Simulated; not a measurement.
# PtS2: single points about a listed cell

A set of self-consistent runs on PtS2 under random distortions, further strains and shifts, distortions that keep the symmetry, to map its energy surface near the listed cell.

The COD entry's cell or inner coordinates are ideal or old and differ from later refinements, so a difference from it is no clean test against experiment.

Method: DFT PBE, scalar-relativistic, plane waves, PAW.

2 further runs of the same task are left out: 1 that didn't finish, 1 set aside as unsound or not needed.

## (1) The system as given

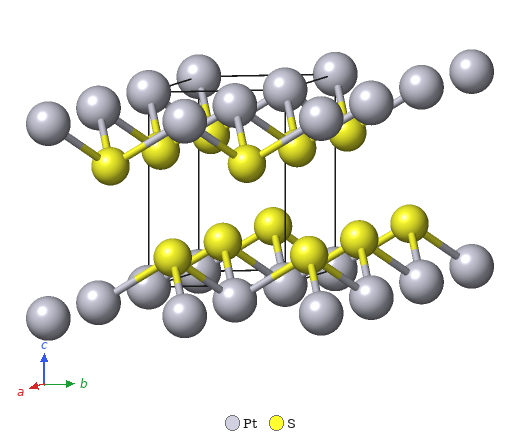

The starting structure, seen slightly off an axis (platinum light grey, sulfur yellow). 3×2×1 cells are drawn. Atoms on the faces are drawn again on the opposite ones.

Coordinates:

```cif
data_structure
_symmetry_space_group_name_H-M 'P 1'
_symmetry_Int_Tables_number 1
_cell_length_a 3.5432
_cell_length_b 3.5432
_cell_length_c 5.0388
_cell_angle_alpha 90.000
_cell_angle_beta 90.000
_cell_angle_gamma 120.000
_cell_volume 54.78
loop_
_atom_site_label
_atom_site_type_symbol
_atom_site_fract_x
_atom_site_fract_y
_atom_site_fract_z
_atom_site_occupancy
Pt1 Pt 0.00000 0.00000 0.00000 1
S1 S 0.33333 0.66667 0.25000 1
S2 S 0.66667 0.33333 0.75000 1
```

The structure comes from the Crystallography Open Database.

## (2) A distortion of lower symmetry

Against the listed cell: strain xx, yy, zz, yz, xz, xy = -1.2, -1.2, +7.8, +0.0, +0.0, +0.0 %; atoms moved by 0.10 Å root mean square, at most 0.13 Å.

input.yaml reads:

```yaml
crystal:
  lattice:
    - [3.5001850342, 0.0, 0.0]
    - [-1.7500925171, 3.0312491575, 0.0]
    - [0.0, 0.0, 5.431120968]
  atoms:
    - { symbol: Pt, position: [0.0, 0.0, 0.0213904178] }
    - { symbol: S, position: [0.3333333333, 0.6666666667, 0.2235684383] }
    - { symbol: S, position: [0.6666666667, 0.3333333333, 0.7550411439] }
basis:
  ecutwfc: 420
kpoints:
  mp_grid: { grid: [12, 12, 8] }
hamiltonian:
  xc: pbe
scf:
  occupations: { method: gaussian, width: 0.05 }
output:
  forces: true
  stress: true
  eigenvalues: true
```

On the command line:

```
$ dft run input.yaml --threads 1 --pin off --max-ram 1331MiB --backend cpu --events-out ev --progress --plain --runs-dir out
```

The log of the run (excerpt; [...] marks lines left out):

```text
Warning: RAYON_NUM_THREADS=1 ignored (pool sized by the plan → 1); use --threads N
[...]
Pseudopotentials: kind: paw
Pseudopotential: Pt, paw, valence charge 18, recommended cutoff 420 eV (normal), Pt.paw
Pseudopotential: S, paw, valence charge 6, recommended cutoff 420 eV (normal), S.paw
Functional definition: PBE
[...]
Crystal: 3 atoms, lattice volume = 57.624 Å³
Basis set: ecut = 420 eV, 1105 PW (Γ), exchange–correlation on 48×48×80 points (8 copies of the dense FFT grid, shifted against one another)
Bands: 19, of which v1, the nominal top of the filled ones, is band 15 counted from 1 (14 counted from 0)
Symmetry: 6 space group operations
Space group: P3m1 (ITA 156), of the structure as read, at distance tolerance 3.9e-5 Å
k-points: 131 of 1152 (time reversal used)
[...]
SCF iter   1: F=—  HF=-14327.904799 eV  |F-HF|=—  |Δ(HF+E_count)|=         —  Δρ=3.39e-3  dr2=4.75e-3  ethr=1.77e-3  ⟨swp⟩=5.4  Hψ=12494  notcnv=0
[...]
SCF iter   7: F=-14327.905290 eV  HF=-14327.905290 eV  |F-HF|=1.24e-7  |Δ(HF+E_count)|=   3.30e-7  Δρ=1.23e-5  dr2=9.66e-8  ethr=3.33e-10  ⟨swp⟩=3.4  Hψ=10200  notcnv=0
[...]
SCF converged after 7 iterations
Free energy (F): -14327.905290 eV
[...]
E sigma→0 (E₀):  -14327.905290 eV
Fermi energy:    10.365558 eV
[...]
--- Forces (eV/Å), atoms counted from 1 ---
  atom   1  Pt    -0.00000000     0.00000000    -3.15267954
  atom   2  S      0.00000000     0.00000000     1.73601534
  atom   3  S      0.00000000     0.00000000     1.41662985
[...]
--- Stress (GPa, compression-positive) ---
        7.127371      -0.000000      -0.000000
       -0.000000       7.127371      -0.000000
       -0.000000      -0.000000       1.364957
  P = ⅓ Tr σ = 5.2066 GPa (52.066 kbar)
--- Band table (eV; the first three rows and the last of 131) ---
  k-point 0: bands = ["-89.3082", "-43.5419", "-43.5419", "-43.4430", "-5.0529", "-2.3730", "3.3459", "3.5565", "3.5565", "6.3170", "6.3170", "7.8663", "9.3288", "9.3288", "9.9793", "12.4146", "12.4146", "14.9459", "15.7199"]
[...]
```

Run time: 6.9 s. Hardware: 1 thread of an x86-64 CPU, shared host; peak memory 0.49 GiB.

## (3) A further run, with the input changed

input.yaml, as its differences from that of step 2:

```diff
@@ -17,5 +17,7 @@
   occupations: { method: gaussian, width: 0.05 }
+  mixing: { algorithm: anderson, beta: 0.005, ndim: 1 }
+  max_iter: 80
 output:
   forces: true
+  eigenvalues: true
   stress: true
-  eigenvalues: true
```

On the command line:

```
$ dft run input.yaml --threads 1 --pin off --max-ram 1331MiB --backend cpu --events-out ev --progress --plain --runs-dir out
```

The log of the run (excerpt; [...] marks lines left out):

```text
Warning: RAYON_NUM_THREADS=1 ignored (pool sized by the plan → 1); use --threads N
[...]
[... 4 set-up lines as earlier in the session ...]
[...]
Crystal: 3 atoms, lattice volume = 57.624 Å³
Basis set: ecut = 420 eV, 1105 PW (Γ), exchange–correlation on 48×48×80 points (8 copies of the dense FFT grid, shifted against one another)
Bands: 19, of which v1, the nominal top of the filled ones, is band 15 counted from 1 (14 counted from 0)
[... 2 set-up lines as earlier in the session ...]
k-points: 131 of 1152 (time reversal used)
[...]
SCF iter  39: F=-14327.905290 eV  HF=-14327.905290 eV  |F-HF|=5.10e-9  |Δ(HF+E_count)|=  1.82e-12  Δρ=1.87e-6  dr2=5.60e-9  ethr=1.86e-11  ⟨swp⟩=1.8  Hψ=8648  notcnv=0
[...]
SCF converged after 39 iterations
Free energy (F): -14327.905290 eV
[...]
E sigma→0 (E₀):  -14327.905290 eV
Fermi energy:    10.365630 eV
[...]
--- Forces (eV/Å), atoms counted from 1 ---
  atom   1  Pt    -0.00000000     0.00000000    -3.15264404
  atom   2  S      0.00000000    -0.00000000     1.73600083
  atom   3  S      0.00000000     0.00000000     1.41665102
[...]
--- Stress (GPa, compression-positive) ---
        7.127173      -0.000000      -0.000000
       -0.000000       7.127173       0.000000
       -0.000000       0.000000       1.364107
  P = ⅓ Tr σ = 5.2062 GPa (52.062 kbar)
--- Band table (eV; the first three rows and the last of 131) ---
  k-point 0: bands = ["-89.3081", "-43.5418", "-43.5418", "-43.4429", "-5.0528", "-2.3729", "3.3459", "3.5566", "3.5566", "6.3171", "6.3171", "7.8663", "9.3289", "9.3289", "9.9793", "12.4147", "12.4147", "14.9460", "15.7201"]
[...]
```

Run time: 41 s. Hardware: 1 thread of an x86-64 CPU, shared host; peak memory 0.63 GiB.

## (4) A look at that input

The program finished normally. That alone doesn't make the input a sound one.

Look at the input: scf.mixing.algorithm is anderson; scf.mixing.beta is 0.005; scf.mixing.ndim is 1. What could go wrong: mixing too weak. The residual crept for many cycles and then fell at once, which so weak a step can't do by itself: the program changed its mixing. Several mixing settings were changed at once, so this run can't tell how much each is to blame.

The way back: delete scf.mixing.algorithm, scf.mixing.beta and scf.mixing.ndim (the default then holds).

```tsv
run	ending	energy change	pressure (GPa)	gap (eV)	force (eV/Å)	cycles	time
step 2	converged	0	5.2	0.56	3.15	7	6.9 s
altered	converged	0.0 meV/atom	5.2	0.56	3.15	39	41 s
```

The changed mixing doesn't alter the result here (within 0.5 meV/atom). Cost: 39 SCF cycles against 7, 41 s against 6.9 s.

## (5) A change within the space group

What differs from the listed cell: strain xx, yy, zz, yz, xz, xy = +7.6, +7.6, -1.4, +0.0, +0.0, +0.0 %; atoms moved by 0.10 Å root mean square, at most 0.12 Å.

input.yaml reads:

```yaml
crystal:
  lattice:
    - [3.8130849799, 0.0, 0.0]
    - [-1.9065424899, 3.3022284593, 0.0]
    - [0.0, 0.0, 4.969113396]
  atoms:
    - { symbol: Pt, position: [0.0, 0.0, 0.0] }
    - { symbol: S, position: [0.3333333333, 0.6666666667, 0.2743062807] }
    - { symbol: S, position: [0.6666666667, 0.3333333333, 0.7256937193] }
basis:
  ecutwfc: 420
kpoints:
  mp_grid: { grid: [12, 12, 8] }
hamiltonian:
  xc: pbe
scf:
  occupations: { method: gaussian, width: 0.05 }
output:
  forces: true
  stress: true
  eigenvalues: true
  populations: true
```

On the command line:

```
$ dft run input.yaml --threads 1 --pin off --max-ram 1331MiB --backend cpu --events-out ev --progress --plain --runs-dir out
```

The log of the run (excerpt; [...] marks lines left out):

```text
Warning: RAYON_NUM_THREADS=1 ignored (pool sized by the plan → 1); use --threads N
[...]
[... 4 set-up lines as earlier in the session ...]
[...]
Crystal: 3 atoms, lattice volume = 62.569 Å³
Basis set: ecut = 420 eV, 1229 PW (Γ), exchange–correlation on 54×54×72 points (8 copies of the dense FFT grid, shifted against one another)
Bands: 19, of which v1, the nominal top of the filled ones, is band 15 counted from 1 (14 counted from 0)
Symmetry: 12 space group operations
Space group: P-3m1 (ITA 164), of the structure as read, at distance tolerance 4.0e-5 Å
k-points: 131 of 1152
[...]
SCF iter   1: F=—  HF=-14327.353570 eV  |F-HF|=—  |Δ(HF+E_count)|=         —  Δρ=3.21e-3  dr2=8.72e-3  ethr=1.77e-3  ⟨swp⟩=5.1  Hψ=12040  notcnv=0
[...]
SCF converged after 6 iterations
Free energy (F): -14327.353641 eV
[...]
E sigma→0 (E₀):  -14327.353575 eV
Entropy (-TS):   -0.000131 eV (-0.044 meV/atom)
Fermi energy:    8.834706 eV
[...]
--- Forces (eV/Å), atoms counted from 1 ---
  atom   1  Pt     0.00000000     0.00000000    -0.00000000
  atom   2  S     -0.00000000    -0.00000000    -2.10622246
  atom   3  S      0.00000000     0.00000000     2.10622246
[...]
--- Stress (GPa, compression-positive) ---
      -18.148496       0.000000       0.000000
        0.000000     -18.148496       0.000000
       -0.000000       0.000000     -14.102815
  P = ⅓ Tr σ = -16.7999 GPa (-167.999 kbar)
--- Band table (eV; the first three rows and the last of 131) ---
  k-point 0: bands = ["-89.9907", "-44.1697", "-44.1697", "-44.1174", "-5.2179", "-2.9330", "2.9995", "3.7971", "3.7971", "5.9290", "5.9290", "6.8810", "7.8181", "7.8181", "9.0045", "9.6279", "9.6279", "12.4282", "13.2865"]
[...]
--- Löwdin populations: 3 sites ---
  site symbol       q [e]
     0     Pt     17.3867
     1      S      6.2155
     2      S      6.2155
  spilling = 0.006077 (of n_electrons = 30.000000)
```

It took 5.5 s on 1 thread of an x86-64 CPU, shared host; peak memory 0.46 GiB.

Per atom:

```tsv
atom	Löwdin electrons
Pt1	17.39
S2	6.22
S3	6.22
```

The Löwdin counts miss 0.18 of the 30 electrons, which the atomic orbitals do not span, so they are no charges.

## (6) Variant: hubbard.sites [{species: Pt, l: d, u_eff: 4.0}], hubbard.double_counting fll

input.yaml, as its differences from that of step 5:

```diff
@@ -15,2 +15,3 @@
   xc: pbe
+  hubbard: { sites: [{ species: Pt, l: d, u_eff: 4.0 }], double_counting: fll }
 scf:
@@ -19,4 +20,3 @@
   forces: true
+  eigenvalues: true
   stress: true
-  eigenvalues: true
-  populations: true
```

On the command line:

```
$ dft run input.yaml --threads 1 --pin off --max-ram 1331MiB --backend cpu --events-out ev --progress --plain --runs-dir out
```

The log of the run (excerpt; [...] marks lines left out):

```text
Warning: RAYON_NUM_THREADS=1 ignored (pool sized by the plan → 1); use --threads N
Pt: projections on atomic orbitals take those of the free atom [Kr 4d10 4f14] 5s2 5p6 5d9 6s1, of charge +0.00 (hamiltonian.pseudopotentials.projection_atoms); the dataset's partial waves leave at most 9.1e-5 of an orbital's norm unspanned inside its sphere
S: projections on atomic orbitals take those of the free atom [Ne] 3s2 3p4, of charge +0.00 (hamiltonian.pseudopotentials.projection_atoms); the dataset's partial waves leave at most 1.6e-7 of an orbital's norm unspanned inside its sphere
[...]
[... 4 set-up lines as earlier in the session ...]
[...]
Crystal: 3 atoms, lattice volume = 62.569 Å³
[...]
SCF converged after 9 iterations
Free energy (F): -14325.468012 eV
[...]
E sigma→0 (E₀):  -14325.467775 eV
Entropy (-TS):   -0.000476 eV (-0.159 meV/atom)
Fermi energy:    8.634682 eV
[...]
--- Forces (eV/Å), atoms counted from 1 ---
  atom   1  Pt    -0.00000000     0.00000000     0.00000000
  atom   2  S     -0.00000000     0.00000000    -1.93158935
  atom   3  S      0.00000000    -0.00000000     1.93158935
[...]
--- Stress (GPa, compression-positive) ---
      -17.507935       0.000000      -0.000000
        0.000000     -17.507935       0.000000
       -0.000000       0.000000     -13.660392
  P = ⅓ Tr σ = -16.2254 GPa (-162.254 kbar)
--- Band table (eV; the first three rows and the last of 131) ---
  k-point 0: bands = ["-89.4437", "-43.6585", "-43.6585", "-43.5987", "-5.2878", "-3.0260", "2.3570", "3.2633", "3.2633", "4.5683", "4.5683", "5.9392", "7.7482", "7.7482", "8.9033", "9.4187", "9.4187", "12.4356", "13.2845"]
[...]
Occupation matrices written to <dir>
```

Wall time 6.8 s (1 thread of an x86-64 CPU, shared host); peak memory 0.52 GiB.

```tsv
run	ending	energy change	pressure (GPa)	gap (eV)	force (eV/Å)	cycles	time
step 5	converged	0	-16.8	0.00	2.11	6	5.5 s
variant	converged	+628.5 meV/atom (U changed: no physical gain or loss)	-16.2	0.00	1.93	9	6.8 s
```

Changing the Hubbard U moves the energy by +628.5 meV/atom, and the pressure goes from -16.8 to -16.2 GPa and the largest force goes from 2.11 to 1.93 eV/Å. The U term adds an energy of its own, so the shift says nothing about which run is better. Cost: 9 SCF cycles against 6.

[end of part 1 of 2]
